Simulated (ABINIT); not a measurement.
# Neighbours in CsH, shell by shell

CsH (space group Fm3̄m, No. 225), a = 6.254 Å. The picture shows the structure after relaxing cell and atoms with PBEsol in ABINIT.

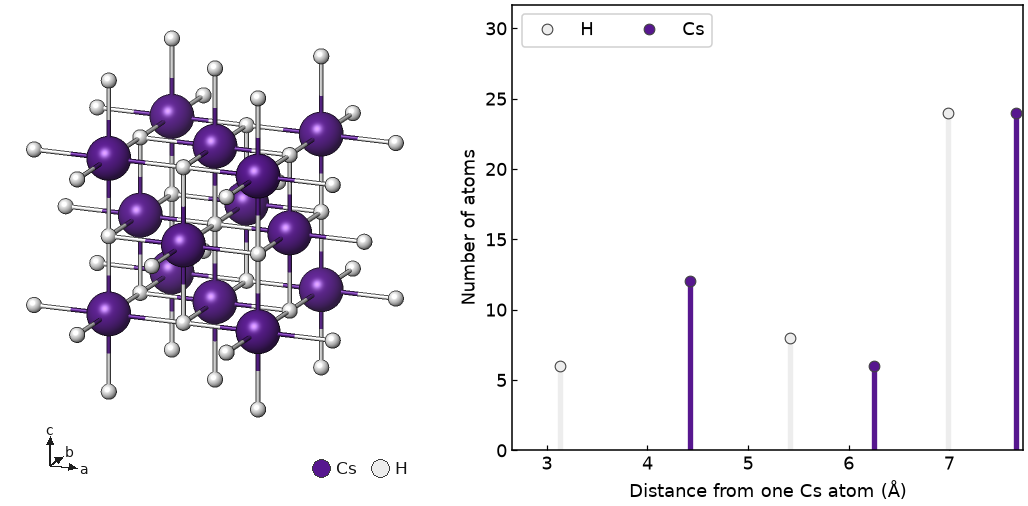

Counting outward from one Cs, the atoms come in shells: 6 H at 3.13 Å, 12 Cs at 4.42 Å, 8 H at 5.42 Å and 6 Cs at 6.25 Å. These are the distances at which a pair distribution function of the crystal peaks. The nearest other Cs atoms lie 4.42 Å away, 1.41 times as far as the first shell.

| distance (Å) | element | atoms |
| --- | --- | --- |
| 3.127 | H | 6 |
| 4.422 | Cs | 12 |
| 5.416 | H | 8 |
| 6.254 | Cs | 6 |
| 6.992 | H | 24 |
| 7.659 | Cs | 24 |

Whether CsH takes this structure at room conditions isn't tested here.

Cost of the run (ABINIT, relax cell and atoms, PBEsol, CsH, 2 atoms, k-mesh 4×4×4, cutoff 979.6 eV): 8.2 s of wall time on 4 MPI ranks of AMD EPYC 9R45 (Zen 5), shared host.
